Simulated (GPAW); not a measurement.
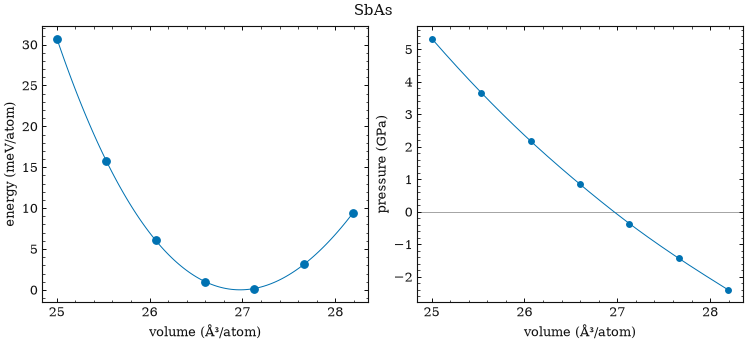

Plotted: energy and pressure against volume for SbAs, space group R3m (No. 160).

Cell as given: a = 4.396 Å, b = 4.396 Å, c = 4.396 Å, α = 55.09°, β = 55.09°, γ = 55.09°; 2 atoms.

Calculation (GPAW 26.7.0): PAW DFT in plane waves, on a grid or in atomic orbitals, no spin polarisation; energies at scaled volumes of the given cell, shape and fractions fixed, counted from the fit's minimum, third-order Birch-Murnaghan fit. Level: PBE.

```tsv
setting	value
k mesh	6×6×6
occupations	Fermi–Dirac
smearing width	0.05 eV
potentials	PAW data sets made by gpaw setup for the functional
wave cutoff	600 eV
program settings	basis pw
```

What equilibrium volume and bulk modulus follow from the curve?

A third-order Birch–Murnaghan fit gives V0 = 26.98 Å³/atom, B0 = 59.5 GPa and B′ = 4.4.

What does the pressure do across the range?

It falls from 5.33 GPa at volume 25.00 Å³/atom to −2.40 GPa at 28.19 Å³/atom, and changes sign near 26.97 Å³/atom.

Note: shape and atomic fractions are frozen while scaling, which makes layered, chain and framework solids too stiff.

Timing: a run of the PBE equation of state behind this (2 atoms in its input) took 80 s of wall time on one thread of Intel Xeon 6975P-C (Granite Rapids). The host was shared with other jobs, which can slow a run.
